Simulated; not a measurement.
## Run report: HF, geometry relaxation

System: HF.
Method: RKS PBE0-D4/def2-TZVP.

Figures and captions count atoms from 1; the log counts them from 0 in places.

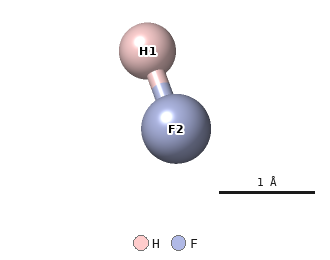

Fig. 1: The structure as given in the input (ball-and-stick view, seen at an oblique angle; atoms are numbered from 1 in the order of the input).

**Input**
```yaml
crystal:
  periodic: [false, false, false]
  atoms:
    - {symbol: H, position_ang: [-0.465280, 0.809609, -1.438875]}
    - {symbol: F, position_ang: [-0.849325, 1.595758, -1.809944]}
basis:
  gaussian: {orbitals: def2-TZVP}
hamiltonian: {xc: pbe0, dispersion: d4}
relax: {f_tol: 0.005, max_steps: 200}
```

Launched with:
```bash
dft run in.yaml --threads 4 --pin off --events-out ev --progress --plain --max-ram 66560MiB --backend cpu
```

**What the program printed**
```
Functional definition: PBE0
  name "PBE0"
  cite "Adamo & Barone, J. Chem. Phys. 110, 6158 (1999) doi:10.1063/1.478522"
  cite "Perdew, Burke & Ernzerhof, Phys. Rev. Lett. 77, 3865 (1996) doi:10.1103/PhysRevLett.77.3865"
  parent pbe
  parameter a = 0.25
  parameter kappa = 0.804
  parameter beta = 0.06672455060314922
  exchange = (1 - a)*pbe_x(kappa = kappa, mu = beta*pi^2/3) + a*exact_x
  correlation = pbe_c(beta = beta)
200 factors; their error is unknown
mean field evaluation 1: about -2730.3899 eV, gradient 3.1e1 eV
mean field evaluation 2: about -2729.0094 eV, gradient 4.6e1 eV
mean field evaluation 4: about -2731.7631 eV, gradient 1.4e-1 eV
mean field evaluation 8: about -2731.7757 eV, gradient 1.1e-2 eV
mean field -2731.77572985 eV, -100.3909064079 hartree, gradient 6.8e-6 eV, S^2 0.000000; 0 other end points of the search recorded, 0 dependent functions left out
the calculation of the forces begins
reference -2731.77573871 eV, -100.3909067336 hartree; 5, 5 occupied and 32, 32 virtual orbitals, 200 factors
relax step   1: F+E_penalty+E_count = -2731.77725307 eV  Δ(F+E_penalty+E_count) = +0.000e0 eV  max|allowed force component| = 1.366e0 eV/Å  Δτ_max = 0.0000 Å  (21 SCF iters, accepted)
these checks for a lower state are left out or cut short: starts, cluster_reference, orbital_swaps, neighbouring_geometries, increment
200 factors; their error is unknown
mean field evaluation 16: about -2731.7877 eV, gradient 6.1e-3 eV
mean field -2731.80036377 eV, -100.3918116878 hartree, gradient 2.5e-5 eV, S^2 0.000000; 0 other end points of the search recorded, 0 dependent functions left out
the calculation of the forces begins
reference -2731.80037231 eV, -100.3918120015 hartree; 5, 5 occupied and 32, 32 virtual orbitals, 200 factors
relax step   2: F+E_penalty+E_count = -2731.80187926 eV  Δ(F+E_penalty+E_count) = -2.463e-2 eV  max|allowed force component| = 3.276e-1 eV/Å  Δτ_max = 0.0118 Å  (24 SCF iters, accepted)
these checks for a lower state are left out or cut short: starts, cluster_reference, orbital_swaps, neighbouring_geometries, increment
200 factors; their error is unknown
mean field -2731.80169111 eV, -100.3918604668 hartree, gradient 2.5e-5 eV, S^2 0.000000; 0 other end points of the search recorded, 0 dependent functions left out
the calculation of the forces begins
reference -2731.80169954 eV, -100.3918607765 hartree; 5, 5 occupied and 32, 32 virtual orbitals, 200 factors
relax step   3: F+E_penalty+E_count = -2731.80320423 eV  Δ(F+E_penalty+E_count) = -1.325e-3 eV  max|allowed force component| = 2.743e-2 eV/Å  Δτ_max = 0.0036 Å  (25 SCF iters, accepted)
these checks for a lower state are left out or cut short: starts, cluster_reference, orbital_swaps, neighbouring_geometries, increment
200 factors; their error is unknown
mean field evaluation 32: about -2731.7890 eV, gradient 2.6e-5 eV
mean field -2731.80169125 eV, -100.3918604716 hartree, gradient 2.5e-5 eV, S^2 0.000000; 0 other end points of the search recorded, 0 dependent functions left out
the calculation of the forces begins
reference -2731.80169969 eV, -100.3918607820 hartree; 5, 5 occupied and 32, 32 virtual orbitals, 200 factors
relax step   4: F+E_penalty+E_count = -2731.80320471 eV  Δ(F+E_penalty+E_count) = -4.852e-7 eV  max|allowed force component| = 2.661e-2 eV/Å  Δτ_max = 0.0005 Å  (25 SCF iters, accepted)
these checks for a lower state are left out or cut short: starts, cluster_reference, orbital_swaps, neighbouring_geometries, increment
200 factors; their error is unknown
mean field -2731.80169997 eV, -100.3918607921 hartree, gradient 2.5e-5 eV, S^2 0.000000; 0 other end points of the search recorded, 0 dependent functions left out
the calculation of the forces begins
reference -2731.80170840 eV, -100.3918611022 hartree; 5, 5 occupied and 32, 32 virtual orbitals, 200 factors
relax step   5: F+E_penalty+E_count = -2731.80321326 eV  Δ(F+E_penalty+E_count) = -8.547e-6 eV  max|allowed force component| = 1.647e-5 eV/Å  Δτ_max = 0.0003 Å  (24 SCF iters, accepted)
200 factors; their error is unknown
mean field evaluation 64: about -2731.8017 eV, gradient 1.7e-4 eV
```

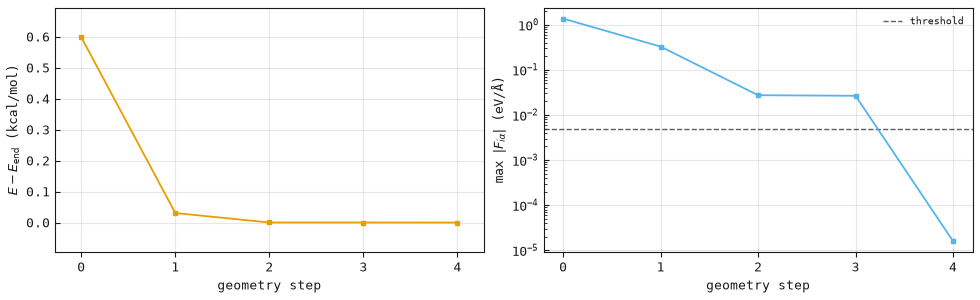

Fig. 2: Progress of the relaxation, step by step (the first geometry is step 0 here and step 1 in the log).

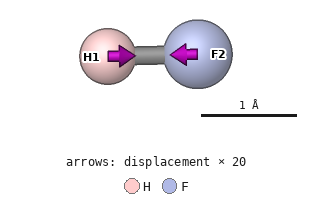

Fig. 3: The starting structure with the displacements as pink arrows, magnified 20 times (ball-and-stick view, seen at a tilt). The two geometries are laid on each other by the best rigid fit. After 4 geometry steps the energy has fallen by 0.60 kcal/mol. The largest force component goes from 1.4 to under 0.0001 eV/Å. The largest moves after the best rigid fit, 0.015 Å, are those of H1 and F2. Largest moves by element: H 0.015 Å, F 0.015 Å. Among the contacts that change: H1–F2 0.950 → 0.920 Å. (Atoms are counted from 1 in the order of the input.)

```
mean field -2731.80169997 eV, -100.3918607921 hartree, gradient 2.5e-5 eV, S^2 0.000000; 1 other end points of the search recorded, 0 dependent functions left out
the calculation of the forces begins
reference -2731.80170840 eV, -100.3918611022 hartree; 5, 5 occupied and 32, 32 virtual orbitals, 200 factors
Total energy: -2731.80322170 eV, -100.3919167147 hartree
Atom 0 at    -0.471406     0.822150    -1.444794 Å, force    -0.000008     0.000016    -0.000008 eV/Å
Atom 1 at    -0.843199     1.583217    -1.804025 Å, force     0.000008    -0.000016     0.000008 eV/Å
Dipole moment:     0.161972    -0.331561     0.156500 e Å
```

**Trajectory as extended XYZ (Å, eV, eV/Å), 5 frames, from step=1 to step=5**
```
2
Properties=species:S:1:pos:R:3:forces:R:3 step=1 energy=-2731.77725
H    -0.4653    0.8096   -1.4389   -0.6672   1.3659  -0.6447
F    -0.8493    1.5958   -1.8099    0.6672  -1.3659   0.6447
2
Properties=species:S:1:pos:R:3:forces:R:3 step=2 energy=-2731.80188
H    -0.4701    0.8194   -1.4435   -0.1600   0.3276  -0.1546
F    -0.8445    1.5860   -1.8053    0.1600  -0.3276   0.1546
2
Properties=species:S:1:pos:R:3:forces:R:3 step=3 energy=-2731.80320
H    -0.4715    0.8224   -1.4449    0.0134  -0.0274   0.0129
F    -0.8431    1.5830   -1.8039   -0.0134   0.0274  -0.0129
2
Properties=species:S:1:pos:R:3:forces:R:3 step=4 energy=-2731.80321
H    -0.4713    0.8219   -1.4447   -0.0130   0.0266  -0.0126
F    -0.8433    1.5834   -1.8041    0.0130  -0.0266   0.0126
2
Properties=species:S:1:pos:R:3:forces:R:3 step=5 energy=-2731.80321
H    -0.4714    0.8222   -1.4448    0.0000   0.0000   0.0000
F    -0.8432    1.5832   -1.8040    0.0000   0.0000   0.0000
```

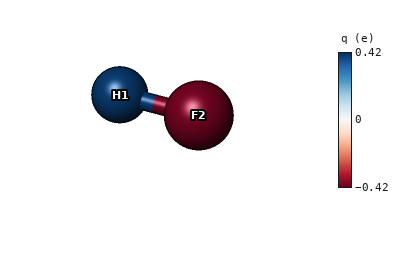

Fig. 4: Mulliken charges, as the colour of each atom (ball-and-stick view, seen at a tilt; atoms are numbered from 1 in the order of the input). By element: H +0.40 and F −0.40 e.

**Summary**

- outcome: converged
- total energy: −2731.8032 eV
- mean-field energy: −2731.8017 eV
- dispersion energy: −0.0015 eV
- SCF solution under orbital rotations: stable
- largest force (length of the vector) at the end: under 0.001 eV/Å
- dipole moment: 1.93 D
- hardware: 4 CPU threads, shared host
- wall time: 0.65 s (CPU time 1.5 s)
- peak memory: 0.9 GiB

Hardware: 4 threads of AMD EPYC 7R13. The machine was shared with other jobs. The program was a development build.
